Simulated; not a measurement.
# Run report: Cu³⁺, atomic calculation

System: the Cu³⁺ ion in the configuration [Ne] 3s1 3p6 3d9 (high spin).
Method: scalar-relativistic Kohn-Sham, BLYP, spin-polarised, spherical densities, finite nucleus (the in-house radial solver).

**The input**
```
Z 29
configuration [Ne] 3s1 3p6 3d9
relativity scalar-relativistic
functional b88,lyp
spin polarised
nucleus finite rms 3.8823 fm
c 137.035999084
```

Energies in input and log are in hartree, lengths in bohr (the nuclear radius in fm).

Hardware: 1 CPU thread, shared host.

**Log**
```
1s      1   1.0000        -327.30088167
2s      1   1.0000         -40.88589212
2p      1   3.0000         -35.55414551
3s      1   1.0000          -5.99820190
3p      1   3.0000          -4.42206377
3d      1   5.0000          -1.87874361
1s      2   1.0000        -327.27503883
2s      2   1.0000         -40.83915234
2p      2   3.0000         -35.51300157
3s      2   0.0000          -5.88635512
3p      2   3.0000          -4.31616001
3d      2   4.0000          -1.78926080
Etot -1648.6243694302225
Ekin 1673.2208555390407
Encl -3925.41570770101
Eh 669.947416040005
Exc -66.37693330825832
err 2.728294026558348e-09
it 23
```

**Orbitals**

```
orbital  occupation  energy (eV)  ⟨r⟩ (bohr)  outer maximum (bohr)
  1s up           1      −8906.3     0.05213                0.0341
1s down           1      −8905.6     0.05213                0.0341
  2s up           1      −1112.6      0.2352                 0.197
2s down           1      −1111.3      0.2351                 0.197
  2p up           3     −967.478      0.2064                 0.158
2p down           3     −966.358      0.2063                 0.158
  3s up           1     −163.219      0.7030                 0.611
3s down           0     −160.176      0.7057                 0.612
  3p up           3     −120.330      0.7326                 0.615
3p down           3     −117.449      0.7369                 0.616
  3d up           5      −51.123      0.8427                 0.584
3d down           4      −48.688      0.8603                 0.587
```

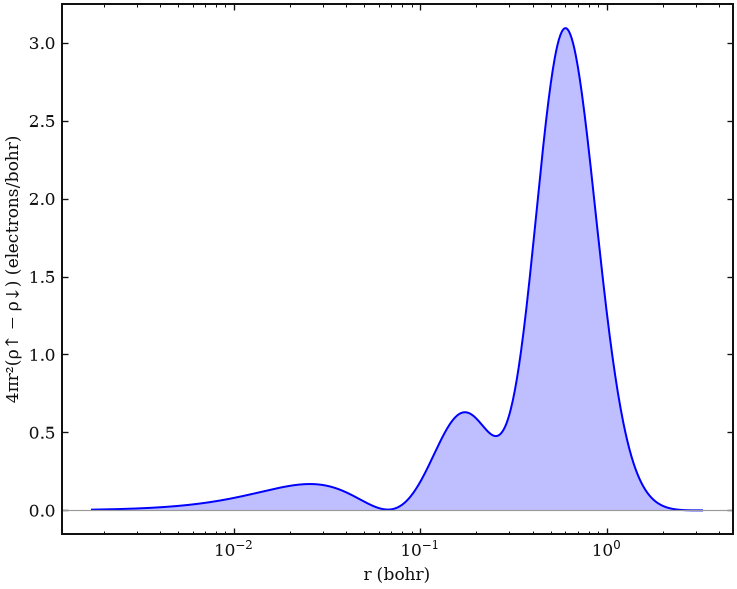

Figure 1. The radial spin density. The curve integrates to 2 unpaired electrons, held by 3s (+1) and 3d (+1). Its largest value, 3.09 electrons/bohr, lies near r = 0.60 bohr. Regions of the opposite sign are negligible.

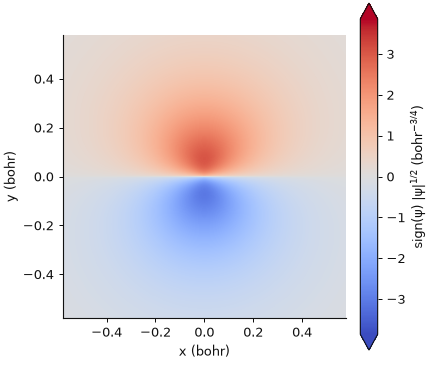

Figure 2. The 2p(y) orbital of up spin. The radial function comes from the spherical calculation and is multiplied by a real spherical harmonic; the overall sign is chosen so that the largest lobe of P(r) is positive; at the scalar-relativistic level it is the large component. In the xy plane through the nucleus, the colour gives the signed square root of ψ. It has the nodal plane xz and no radial node. The maximum of P² lies at 0.158 bohr, ⟨r⟩ = 0.206 bohr, 90 % of the charge lies within 0.338 bohr, and the eigenvalue is −967.5 eV, with 3 electrons in the shell for this spin.

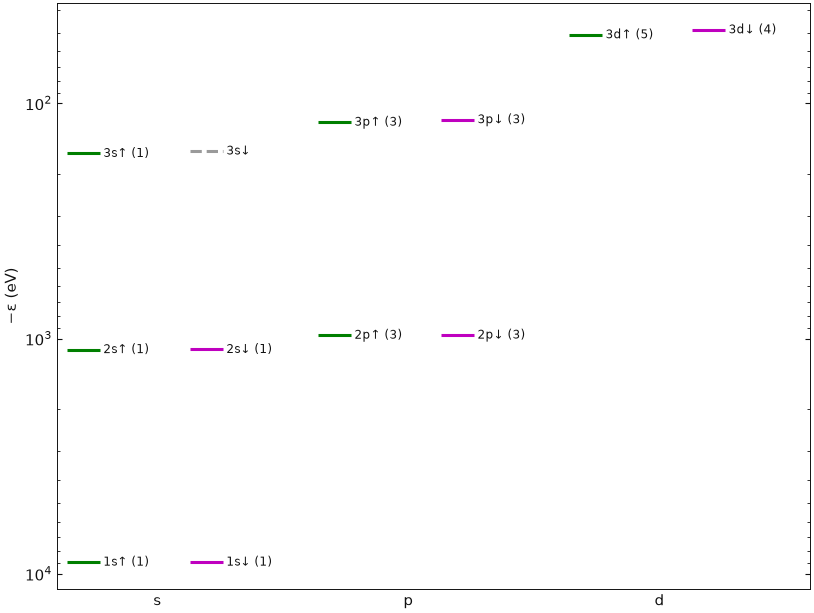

Figure 3. The occupied levels and a few empty ones, on a logarithmic scale of binding energy, are drawn (occupations in brackets, up spins at the left of each column and down spins at the right, empty levels dashed). The highest occupied level is 3d down at −48.7 eV. The highest 7 occupied levels, from the top down, are 3d down (−48.7 eV), 3d up (−51.1 eV), 3p down (−117.4 eV), 3p up (−120.3 eV), 3s up (−163.2 eV), 2p down (−966.4 eV), 2p up (−967.5 eV). The lowest empty level drawn is 3s down at −160.2 eV, below the highest occupied one, so this filling isn't the aufbau one. The largest exchange splitting (down less up) among the shells drawn in both spins is that of 3s, 3.04 eV. The order isn't aufbau: the empty 3s down level lies under the highest occupied one.

**Key numbers**

| quantity | value |
| --- | --- |
| outcome | converged |
| total energy | −1648.6244 hartree |
| kinetic energy | 1673.2209 hartree |
| electron–nucleus energy | −3925.4157 hartree |
| Hartree energy | 669.947416 hartree |
| exchange–correlation energy | −66.376933 hartree |
| radius at density 0.001 e/bohr³ | 2.67 bohr |
| SCF iterations | 23 |

The run behind this took 0.24 s of wall time on one thread (processor not recorded).
